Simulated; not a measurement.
# GaSb (F-43m): a volume series of phonon spectra, part 2 of 3

Wanted: mode Grüneisen parameters of GaSb and a free-energy fit over volumes.

DFT PBEsol, scalar-relativistic, plane waves, PAW; PAW set soft_1.

So far. Step 2 (Probe on a coarse mesh): The start is under -0.072 GPa at this level and looks like a metal on this mesh. Step 4 (Tight relaxation): The residual pressure is -8.7e-5 GPa, small enough for phonons.

The database entry behind the starting cell differs from later determinations by our own check (about 0.4 % long), so it need not match the best structure at ambient conditions.

In doubt: the program warns that the response may not be converged on this k-mesh (step 5), which bears on dielectric and field responses.

### Step 5. Lattice dynamics at this volume, V/V0 1

Phonons at this volume give one point of F(V, T); meshes stay fixed along the series.

The input, input.yaml:

```yaml
crystal:
  lattice:
    - [0.0, 3.0557683154, 3.0557683154]
    - [3.0557683154, 0.0, 3.0557683154]
    - [3.0557683154, 3.0557683154, 0.0]
  atoms:
    - { symbol: Ga, position: [0.0, 0.0, 0.0] }
    - { symbol: Sb, position: [0.25, 0.25, 0.25] }
kpoints:
  mp_grid: { grid: [12, 12, 12] }
hamiltonian:
  xc: pbesol
  pseudopotentials: { kind: paw, paw: { folder: soft_1 }, xc_functional: pbe }
scf:
  occupations: { method: methfessel_paxton, width: 0.2 }
  lower_state_search: "off"
output:
  eigenvalues: true
phonons:
  method: dfpt
  qmesh: [4, 4, 4]
  temperatures: { t_max: 1000, t_step: 50 }
  qpath:
    path:
      - [[0.0, 0.0, 0.0], [-0.5, -0.5, 0.0], [-0.375, -0.375, 0.25]]
      - [[-0.375, 0.0, 0.375], [0.0, 0.0, 0.0], [0.0, 0.0, 0.5], [-0.5, -0.25, 0.25], [-0.5, -0.5, 0.0]]
    npoints: 10
```

On the command line:

```sh
$ dft run input.yaml --threads 8 --pin off --max-ram 16384MiB --backend cpu --events-out ev --progress --plain --runs-dir out
```

Numbers of over 12 decimals in the logs are rounded to 6 here.

The log of the run:

```text
Warning: phonons: the dynamical matrix that this run interpolates holds no multipole term above the dipole-dipole one, and a site of this crystal is no centre of inversion, so its interpolated transverse optical and acoustic branches and sound speeds can stay off near Gamma, and the density of states and the thermodynamics with them. What a run solves at a wave vector of phonons.qpoints, Gamma apart, where the deck admits one, is free of this, and under fd what a larger phonons.supercell samples
[...]
Crystal: 2 atoms, lattice volume = 57.068 Å³
Basis set: ecut = 420 eV, 1139 PW (Γ), exchange–correlation on 60×60×60 points (8 copies of the dense FFT grid, shifted against one another)
Bands: 18, of which v1, the nominal top of the filled ones, is band 14 counted from 1 (13 counted from 0)
Symmetry: 24 space group operations
k-points: 72 of 1728 (time reversal used)
[...]
SCF iter   1: F=—  HF=-10151.700692 eV  |F-HF|=—  |Δ(HF+E_count)|=         —  Δρ=3.17e-2  dr2=4.10e-1  ethr=3.10e-3  ⟨swp⟩=5.6  Hψ=6698  notcnv=0
[...]
SCF iter   9: F=-10151.616557 eV  HF=-10151.616557 eV  |F-HF|=1.64e-11  |Δ(HF+E_count)|=  3.80e-10  S|Δr|=    0.00e0  Δρ=1.79e-7  dr2=9.52e-12  ethr=1.00e-12  ⟨swp⟩=5.0  Hψ=7217  notcnv=0
SCF 1 converged in 9 iterations: F = -10151.616557 eV  dr2 = 9.52e-12
[...]
SCF iter   6: F=-10151.616557 eV  HF=-10151.616557 eV  |F-HF|=1.82e-12  |Δ(HF+E_count)|=  9.09e-12  S|Δr|=    0.00e0  Δρ=1.20e-7  dr2=3.64e-12  ethr=1.00e-12  ⟨swp⟩=2.4  Hψ=2828  notcnv=0
SCF 2 converged in 6 iterations: F = -10151.616557 eV  dr2 = 3.64e-12
k-points: 280 of 1728 (irreducible under 4 space group operations, time reversal used)
[...]
SCF iter   5: F=-10151.616689 eV  HF=-10151.616689 eV  |F-HF|=3.64e-12  |Δ(HF+E_count)|=  1.67e-10  Δρ=1.35e-7  dr2=6.43e-12  ethr=1.00e-12  ⟨swp⟩=6.6  Hψ=20994  notcnv=0
SCF 3 converged in 5 iterations: F = -10151.616689 eV  dr2 = 6.43e-12
NSCF: frozen V_eff on 28 k-points
DFPT response loops at Γ: preconditioner auto → Resta (q_TF=auto, 2.423 Å⁻¹)  ε∞=107.9 (no band partly filled); β = 1.00, the filter's whole step (`scf.mixing.beta` (0.50) is not read by the response loops at its default; to damp them type it under 1.00, their step now; it binds the ground state too); Broyden in place of MSR1
k-points: 621 of 4096 (irreducible under 4 space group operations, time reversal used)
[...]
SCF iter   5: F=-10151.617431 eV  HF=-10151.617431 eV  |F-HF|=3.64e-12  |Δ(HF+E_count)|=  1.82e-10  Δρ=3.28e-7  dr2=2.88e-11  ethr=1.00e-12  ⟨swp⟩=6.7  Hψ=50377  notcnv=0
SCF 4 converged in 5 iterations: F = -10151.617431 eV  dr2 = 2.88e-11
[...]
WARN: field response: the 16×16×16 k-mesh looks too coarse for the field response at k = (0.0000, 0.0000, 0.0000), direct gap 0.005 eV: take ε∞, Z* and everything formed from them as unconverged in the mesh. The response there varies over an interband length of 8.54 Å as this mesh's differences read it, which a coarse mesh reads short; the mesh's real-space period, 69.1 Å, is under 14 times that, 119.6 Å: inside a basis, on 16×16×16 points, no mesh in reach settles the response, and the basis was left for a k-mesh; the unit cell's calculation goes to no denser one, since its bounds end there (phonons.dielectric has them); [rest of the remark cut]
[...]
DFPT response loops at q = (0, 0, 0) (fractional): preconditioner auto → Kerker (q_TF=auto, 2.423 Å⁻¹) (partly filled bands, converged f_vac=0.078); β = 1.00, the filter's whole step (`scf.mixing.beta` (0.50) is not read by the response loops under this deck's `scf.mixing.preconditioner`; to damp them name `kerker` or `kerker_dos`, under which they read `scf.mixing.beta`, and type it under 1.00, their step now; both keys bind the ground state too); Broyden in place of MSR1
[...]
SCF converged after 9 iterations
[...]
Free energy (F): -10151.616557 eV
[...]
Internal energy: -10151.616947 eV  (E = F + TS)
E sigma→0 (E₀):  -10151.616655 eV
Entropy (-TS):   0.000390 eV (0.195 meV/atom)
Fermi energy:    7.765759 eV
[...]
--- Band table (eV; the first three rows and the last of 72) ---
  k-point 0: bands = [... 10 lower, -3.8072, 7.7180, 7.7180, 7.7180, 7.7233, 10.4877, 10.4877, 10.4877]
  k-point 1: bands = [... 10 lower, -3.7353, 6.3957, 7.5937, 7.5937, 8.5988, 10.6585, 10.6585, 10.7343]
  k-point 2: bands = [... 10 lower, -3.5238, 4.9952, 7.3132, 7.3132, 8.7017, 11.0325, 11.0325, 11.6355]
  k-point 71: bands = [... 10 lower, -1.3025, 1.0313, 4.3344, 4.5562, 11.3944, 11.9728, 12.1016, 12.4276]
--- Phonons (Γ-DFPT): 2 representative perturbations + reference (Σ response iterations 6) ---
  ASR residual: 2.724e-4 → 0.000e0 eV/Å²; symmetrization residual: 1.106e-6 eV/Å²
  ASR residual per site (eV/Å²): 2.72e-4 5.90e-5
  Γ frequencies (cm⁻¹): 0.00 0.00 0.00 218.18 218.18 218.18
  Unit cell's response to a homogeneous field, on a k mesh of 16×16×16: 1 representative field direction (Σ response iterations 11)
  ε∞ (high-frequency dielectric tensor):
       57.324983     0.000000     0.000000
       -0.000000    57.324983     0.000000
        0.000000    -0.000000    57.324983
  ε⁰ (static dielectric tensor): not given — the deck does not say what the cell's rigid motions are, and on a molecule in a box or a wire the rigid rotations would enter the sum over the modes at Γ. For a crystal or a slab, whose only rigid motions are the translations, set phonons.rigid_motions: translations.
  Born effective charges Z* (e; rows j = field, columns β = displacement):
    site 0:
         2.32911   -0.00000   -0.00000
         0.00000    2.32911    0.00000
         0.00000   -0.00000    2.32911
    site 1:
        -2.32911    0.00000    0.00000
        -0.00000   -2.32911   -0.00000
        -0.00000    0.00000   -2.32911
  Z* charge neutrality: 1.158e-5 e pre-enforcement
  k-mesh period / interband length: 69.1 Å / 8.54 Å = 8.09 at k = (0.0000, 0.0000, 0.0000), direct gap 0.005 eV — UNDER 14: by this measure the k-mesh is too coarse for the response
  optical modes at Γ without the LO–TO term, one row a degenerate level:
      ω (cm⁻¹)  modes    IR ((D/Å)²/amu)
        218.18      3             8.4686
  optical modes at Γ + LO–TO along q̂ = [1.0000, 0.0000, 0.0000]:
      ω (cm⁻¹)  modes    IR ((D/Å)²/amu)
        218.18      2             5.6458
        222.36      1             2.8229
  optical modes at Γ + LO–TO along q̂ = [0.0000, 1.0000, 0.0000]:
      ω (cm⁻¹)  modes    IR ((D/Å)²/amu)
        218.18      2             5.6458
        222.36      1             2.8229
  optical modes at Γ + LO–TO along q̂ = [0.0000, 0.0000, 1.0000]:
      ω (cm⁻¹)  modes    IR ((D/Å)²/amu)
        218.18      2             5.6458
        222.36      1             2.8229
--- Phonons (arbitrary-q DFPT): 8 irreducible q on the 4×4×4 mesh ---
  q = [0.0000, 0.0000, 0.0000] (star 1, of the zone-centre solve; hermiticity 2.85e-7, symmetrization 1.48e-12): -0.00 0.00 0.00 218.18 218.18 218.18
  q = [0.0000, 0.0000, 0.2500] (star 8, 2 solved perturbations on 936 of 1728 k-point pairs; hermiticity 1.98e-6, symmetrization 1.43e-12): 36.61 36.61 97.41 214.46 214.46 217.73
[...]
q = [0.0000, 0.2500, 0.2500] (star 6, 4 solved perturbations in 1608 linear systems a pass and spin channel, the states on 510 of 1728 k-point pairs; hermiticity 1.70e-6, symmetrization 4.90e-13): 49.08 49.08 99.34 206.78 206.78 221.57
[...]
sum rule: each row above includes the acoustic sum rule's correction from the zone centre's row sums; it moved no ω² by more than (1.03 cm⁻¹)²
  mesh force constants: q→R imaginary residual 2.00e-18; ASR residual 2.724e-4 → 0.000e0 eV/Å²; symmetrization residual 3.331e-15 eV/Å²
  interpolated dispersion: 63 rows × 6 modes
  density of states and harmonic sums: on the 20×20×20 q-mesh, interpolated from the force constants of a 4×4×4 supercell (with the dipole–dipole term)
  largest difference from the sums on the solved wave vectors: F 1.18e-2 eV, S 1.58e-5 and C_V 4.01e-6 eV/K
  zero-point energy: 0.052942 eV/cell   skipped modes (ω ≤ 0): 3   left out of the sums: 6.25e-5 of the cell's modes: C_V's classical limit lies that fraction below 3 k_B per atom; for a crystal, a wire or a layer, F and S can be off by more, and a phonons.interpolated_qmesh denser along its periods is the remedy for the sampling
```

Run time: 4.1 min. Hardware: 8 threads of Arm Neoverse V2, shared host; peak memory 4.1 GiB; 31 min of CPU time.

This step gave:

| Item | Value |
| --- | --- |
| Γ frequencies | 0, 0, 0, 218.2, 218.2, 218.2 cm⁻¹ (negative: imaginary) |
| lowest frequency on the path | 0 cm⁻¹ |
| zero-point energy | 0.05294 eV/cell |
| point group | -43m |
| highest frequency | 224.2 cm⁻¹ |
| Debye temperature from the second moment | 293 K |

LO-TO term included. The phonon branches at the labelled points (cm⁻¹):

| point | branch 1 | branch 2 | branch 3 | branch 4 | branch 5 | branch 6 |
| --- | --- | --- | --- | --- | --- | --- |
| Γ | 0 | 0 | 0 | 218 | 218 | 222 |
| X | 51 | 51 | 156 | 203 | 204 | 204 |
| U | 58 | 72 | 141 | 183 | 204 | 211 |
| jump to K | 58 | 72 | 141 | 183 | 204 | 211 |
| Γ | 0 | 0 | 0 | 218 | 218 | 222 |
| L | 42 | 42 | 150 | 196 | 213 | 213 |
| W | 72 | 76 | 137 | 177 | 205 | 208 |
| X | 51 | 51 | 156 | 203 | 204 | 204 |

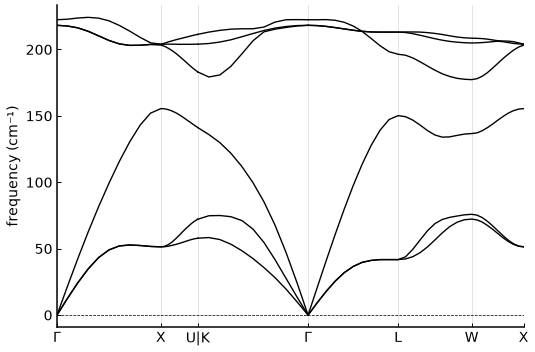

Phonon branches along the path.

The phonon density of states has structure finer than the step of the table below, so its rows give means over 20 cm⁻¹, whole bins alone (the curve runs from 1 to 225 cm⁻¹). Peaks (cm⁻¹: height): 53.0: 0.0748, 135.0: 0.0588, 213.0: 0.244.

Tetrahedra on 20 20 20, mean over bins of 2 cm⁻¹. Phonon density of states against wavenumber; means over each step:

| wavenumber (cm⁻¹) | phonon density of states (1/cm⁻¹/cell) |
| --- | --- |
| 20 | 0.00238 |
| 40 | 0.0246 |
| 60 | 0.0588 |
| 80 | 0.0185 |
| 100 | 0.00546 |
| 120 | 0.0140 |
| 140 | 0.0255 |
| 160 | 7.0e-4 |
| 180 | 0.0184 |
| 200 | 0.0687 |

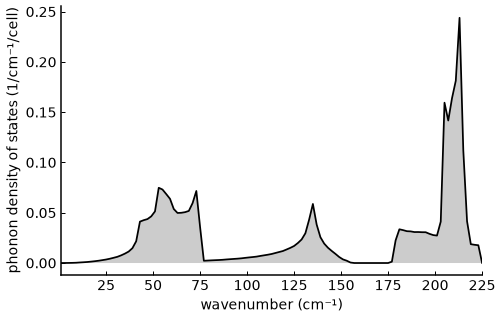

Phonon density of states against wavenumber.

Harmonic. Thermo, by row:

| T (K) | F_vib (meV/atom) | S (J/mol-atom/K) | C_V (J/mol-atom/K) |
| --- | --- | --- | --- |
| 0 | 26.47 | 0 | 0 |
| 50 | 25.34 | 6.226 | 9.479 |
| 100 | 19.67 | 15.51 | 17.36 |
| 150 | 9.54 | 23.32 | 20.9 |
| 200 | -4.23 | 29.58 | 22.5 |
| 250 | -20.93 | 34.7 | 23.33 |
| 300 | -40.05 | 39 | 23.8 |
| 350 | -61.24 | 42.69 | 24.09 |
| 400 | -84.22 | 45.92 | 24.29 |
| 450 | -108.8 | 48.79 | 24.42 |
| 500 | -134.7 | 51.37 | 24.52 |
| 550 | -162 | 53.71 | 24.59 |
| 600 | -190.4 | 55.85 | 24.65 |
| 650 | -219.8 | 57.83 | 24.69 |
| 700 | -250.3 | 59.66 | 24.73 |
| 750 | -281.6 | 61.36 | 24.75 |
| 800 | -313.9 | 62.96 | 24.77 |
| 850 | -346.9 | 64.46 | 24.79 |
| 900 | -380.6 | 65.88 | 24.81 |
| 950 | -415.1 | 67.22 | 24.82 |
| 1000 | -450.3 | 68.5 | 24.84 |

The modes has structure finer than the step of the table below, so its rows give means over 25 cm⁻¹, whole bins alone (the curve runs from -10 to 241 cm⁻¹). Peaks (cm⁻¹: height): Ga 54.7: 0.0290, 212.4: 0.114; Sb 54.7: 0.0435, 135.1: 0.0403, 212.4: 0.0726.

Phonopy on the run's constants, 17x17x17 mesh, Gaussian sigma 2.0 cm⁻¹. Modes against wavenumber; means over each step; values in 1/cm⁻¹/cell:

| wavenumber (cm⁻¹) | Ga | Sb |
| --- | --- | --- |
| 25 | 0.00169 | 0.00285 |
| 50 | 0.0192 | 0.0294 |
| 75 | 0.0123 | 0.0177 |
| 100 | 0.00166 | 0.00386 |
| 125 | 0.00382 | 0.0185 |
| 150 | 7.6e-4 | 0.00823 |
| 175 | 0.0104 | 0.00125 |
| 200 | 0.0503 | 0.0264 |
| 225 | 0.0198 | 0.0118 |

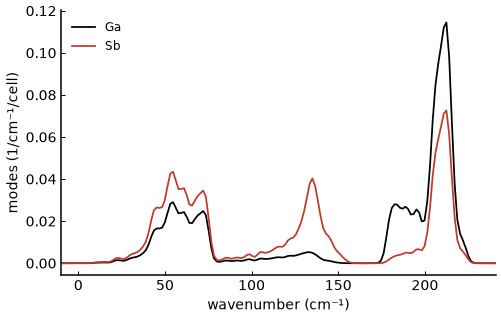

Modes against wavenumber.

Born charge (rows field, columns displacement) (e), principal values of the symmetric part by kind of site:

| atom | atoms with these values | low | middle | high | mean |
| --- | --- | --- | --- | --- | --- |
| Ga1 | 1 | 2.33 | 2.33 | 2.33 | 2.33 |
| Sb2 | 1 | -2.33 | -2.33 | -2.33 | -2.33 |

In full for Sb2:

```
-2.33  0.00  0.00
 0.00 -2.33  0.00
 0.00  0.00 -2.33
```

ε∞:

```
57.33  0.00  0.00
 0.00 57.33  0.00
 0.00  0.00 57.33
```

No LO-TO term. The modes at Γ (shares of kinetic energy by element, %):

| mode | frequency (cm⁻¹) | symmetry | Ga % | Sb % |
| --- | --- | --- | --- | --- |
| 1 | 0.0 | T2 | 36 | 64 |
| 2 | 0.0 | T2 | 36 | 64 |
| 3 | 0.0 | T2 | 36 | 64 |
| 4 | 218.2 | T2 | 64 | 36 |
| 5 | 218.2 | T2 | 64 | 36 |
| 6 | 218.2 | T2 | 64 | 36 |

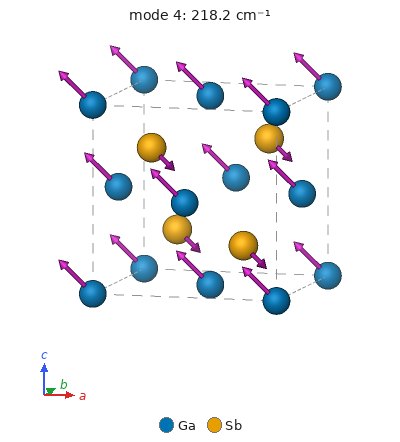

Displacement patterns of mode 4 at Γ; arrows are exaggerated. Some periodic images of atoms are drawn too.

No mode is imaginary beyond numerical noise at the solved wavevectors.

### Step 6. Single point at a scaled cell, V/V0 1.015

Symmetry fixes every atom, so a single point at the scaled cell gives the energy and pressure of this member.

The cell differs from the one that the last finished run ended in (a 4.322 → 4.343 Å, b 4.322 → 4.343 Å, c 4.322 → 4.343 Å).

input.yaml, the sections that differ from step 5:

```yaml
crystal:
  lattice:
    - [0.0, 3.0709713931, 3.0709713931]
    - [3.0709713931, 0.0, 3.0709713931]
    - [3.0709713931, 3.0709713931, 0.0]
  atoms:
    - { symbol: Ga, position: [0.0, 0.0, 0.0] }
    - { symbol: Sb, position: [0.25, 0.25, 0.25] }
output:
  forces: true
  stress: true
  eigenvalues: true
# kpoints, hamiltonian, scf: as in step 5
# phonons: removed
```

The log of the run:

```text
[...]
Crystal: 2 atoms, lattice volume = 57.924 Å³
Basis set: ecut = 420 eV, 1139 PW (Γ), exchange–correlation on 60×60×60 points (8 copies of the dense FFT grid, shifted against one another)
Bands: 18, of which v1, the nominal top of the filled ones, is band 14 counted from 1 (13 counted from 0)
Symmetry: 24 space group operations
[...]
k-points: 72 of 1728 (time reversal used)
[...]
SCF iter   1: F=—  HF=-10151.698075 eV  |F-HF|=—  |Δ(HF+E_count)|=         —  Δρ=3.13e-2  dr2=4.05e-1  ethr=3.10e-3  ⟨swp⟩=5.6  Hψ=6719  notcnv=0
[...]
SCF iter   7: F=-10151.614556 eV  HF=-10151.614556 eV  |F-HF|=1.79e-8  |Δ(HF+E_count)|=   1.04e-7  S|Δr|=    0.00e0  Δρ=6.24e-6  dr2=1.96e-8  ethr=3.57e-10  ⟨swp⟩=7.0  Hψ=6877  notcnv=0
SCF 1 converged in 7 iterations: F = -10151.614556 eV  dr2 = 1.96e-8
[...]
SCF converged after 7 iterations
[...]
Free energy (F): -10151.614556 eV
[...]
Internal energy: -10151.614992 eV  (E = F + TS)
E sigma→0 (E₀):  -10151.614665 eV
Entropy (-TS):   0.000436 eV (0.218 meV/atom)
Fermi energy:    7.567018 eV
[...]
--- Stress (GPa, compression-positive) ---
       -0.738019       0.000000      -0.000000
        0.000000      -0.738019       0.000000
        0.000000       0.000000      -0.738019
  P = ⅓ Tr σ = -0.7380 GPa (-7.380 kbar)
--- Band table (eV; the first three rows and the last of 72) ---
  k-point 0: bands = [... 10 lower, -3.8982, 7.4248, 7.5242, 7.5242, 7.5242, 10.2974, 10.2974, 10.2974]
  k-point 1: bands = [... 10 lower, -3.8276, 6.1753, 7.4032, 7.4032, 8.3441, 10.4644, 10.4644, 10.5305]
  k-point 2: bands = [... 10 lower, -3.6200, 4.8020, 7.1292, 7.1292, 8.4626, 10.8319, 10.8319, 11.3984]
  k-point 71: bands = [... 10 lower, -1.4559, 0.8999, 4.2091, 4.4289, 11.1456, 11.7727, 11.8719, 12.2351]
```

It took 1.1 s on 8 threads; peak memory 0.46 GiB.

Numbers from this step:

| Quantity | Value |
| --- | --- |
| pressure | -0.7380 GPa |
| volume per atom | 28.96 Å³/atom |

The run ends at a pressure of -0.74 GPa.

### Step 7. Phonons, V/V0 1.015

The same q-mesh and k-mesh are kept at every volume, so that much of their error can cancel in the differences.

Changes to input.yaml since step 6:

```diff
@@ -17,4 +17,11 @@
 output:
-  forces: true
-  stress: true
   eigenvalues: true
+phonons:
+  method: dfpt
+  qmesh: [4, 4, 4]
+  temperatures: { t_max: 1000, t_step: 50 }
+  qpath:
+    path:
+      - [[0.0, 0.0, 0.0], [-0.5, -0.5, 0.0], [-0.375, -0.375, 0.25]]
+      - [[-0.375, 0.0, 0.375], [0.0, 0.0, 0.0], [0.0, 0.0, 0.5], [-0.5, -0.25, 0.25], [-0.5, -0.5, 0.0]]
+    npoints: 10
```

The log of the run:

```text
[...]
Crystal: 2 atoms, lattice volume = 57.924 Å³
Basis set: ecut = 420 eV, 1139 PW (Γ), exchange–correlation on 60×60×60 points (8 copies of the dense FFT grid, shifted against one another)
Bands: 18, of which v1, the nominal top of the filled ones, is band 14 counted from 1 (13 counted from 0)
Symmetry: 24 space group operations
k-points: 72 of 1728 (time reversal used)
[...]
k-point 71: bands = [... 10 lower, -1.4558, 0.9000, 4.2092, 4.4289, 11.1457, 11.7728, 11.8719, 12.2352]
[...]
ASR residual: 1.696e-4 → 0.000e0 eV/Å²; symmetrization residual: 6.882e-8 eV/Å²
  ASR residual per site (eV/Å²): 1.70e-4 6.39e-5
  Γ frequencies (cm⁻¹): 0.00 0.00 0.00 213.89 213.89 213.89
--- Phonons (arbitrary-q DFPT): 8 irreducible q on the 4×4×4 mesh ---
[...]
interpolated dispersion: 62 rows × 6 modes
[...]
[key lines of the parts left out:]
SCF converged after 9 iterations
Free energy (F): -10151.614556 eV
Fermi energy:    7.567081 eV
```

Wall time 3.2 min (8 threads); peak memory 4.1 GiB.

No LO-TO term. The phonon branches at the labelled points (cm⁻¹):

| point | branch 1 | branch 2 | branch 3 | branch 4 | branch 5 | branch 6 |
| --- | --- | --- | --- | --- | --- | --- |
| Γ | 0 | 0 | 0 | 214 | 214 | 214 |
| X | 53 | 53 | 153 | 199 | 199 | 200 |
| U | 59 | 72 | 138 | 180 | 199 | 206 |
| jump to K | 59 | 72 | 138 | 180 | 199 | 206 |
| Γ | 0 | 0 | 0 | 214 | 214 | 214 |
| L | 43 | 43 | 148 | 192 | 208 | 208 |
| W | 72 | 76 | 134 | 174 | 200 | 204 |
| X | 53 | 53 | 153 | 199 | 199 | 200 |

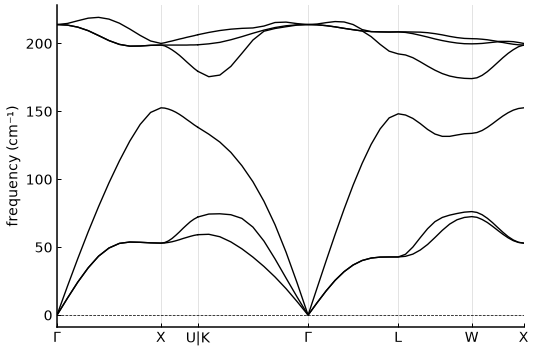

Phonon branches along the path.

No mode is imaginary beyond numerical noise at the solved wavevectors. The highest zone-centre mode (no LO–TO term) moved by -2.0 % for a volume change of +1.5 %.

### Step 8. A cell at another volume, V/V0 0.985

Symmetry fixes every atom, so a single point at the scaled cell gives the energy and pressure of this member.

The cell differs from the one that the last finished run ended in (a 4.343 → 4.300 Å, b 4.343 → 4.300 Å, c 4.343 → 4.300 Å).

input.yaml, the sections that differ from step 7:

```yaml
crystal:
  lattice:
    - [0.0, 3.0404124366, 3.0404124366]
    - [3.0404124366, 0.0, 3.0404124366]
    - [3.0404124366, 3.0404124366, 0.0]
  atoms:
    - { symbol: Ga, position: [0.0, 0.0, 0.0] }
    - { symbol: Sb, position: [0.25, 0.25, 0.25] }
output:
  forces: true
  stress: true
  eigenvalues: true
# kpoints, hamiltonian, scf: as in step 7
# phonons: removed
```

The log of the run:

```text
[...]
Crystal: 2 atoms, lattice volume = 56.212 Å³
Basis set: ecut = 420 eV, 1067 PW (Γ), exchange–correlation on 60×60×60 points (8 copies of the dense FFT grid, shifted against one another)
Bands: 18, of which v1, the nominal top of the filled ones, is band 14 counted from 1 (13 counted from 0)
Symmetry: 24 space group operations
[...]
k-points: 72 of 1728 (time reversal used)
[...]
--- Band table (eV; the first three rows and the last of 72) ---
  k-point 0: bands = [... 10 lower, -3.7138, 7.9180, 7.9180, 7.9180, 8.0309, 10.6837, 10.6837, 10.6837]
  k-point 1: bands = [... 10 lower, -3.6405, 6.6202, 7.7902, 7.7902, 8.8633, 10.8583, 10.8583, 10.9449]
  k-point 2: bands = [... 10 lower, -3.4249, 5.1930, 7.5030, 7.5030, 8.9482, 11.2391, 11.2391, 11.8808]
  k-point 71: bands = [... 10 lower, -1.1447, 1.1667, 4.4636, 4.6874, 11.6498, 12.1786, 12.3377, 12.6258]
[key lines of the parts left out:]
SCF converged after 9 iterations
Free energy (F): -10151.614447 eV
Fermi energy:    7.975811 eV
P = ⅓ Tr σ = 0.8024 GPa (8.024 kbar)
```

The job ended after 1.3 s (8 threads; peak memory 0.45 GiB).

The run ends at a pressure of 0.80 GPa.

(Continued in part 3 of 3.)

[Logs are printed without paths, hosts, clocks, repeated set-up lines and the standing remarks that a program may print on its own settings, such as how far it seeks lower states.]

[Hosts, paths, dates, database ids (printed as entryN), source tags and the programs' standing remarks are cut or masked in the printed files.]

[A step with changed settings may run another functional than the one named; its input shows which.]

[Pressures of single members of a volume series are the stress at the run's cutoff; with an incomplete basis they can lie off −dE/dV of the same runs, and they are not shown converged.]
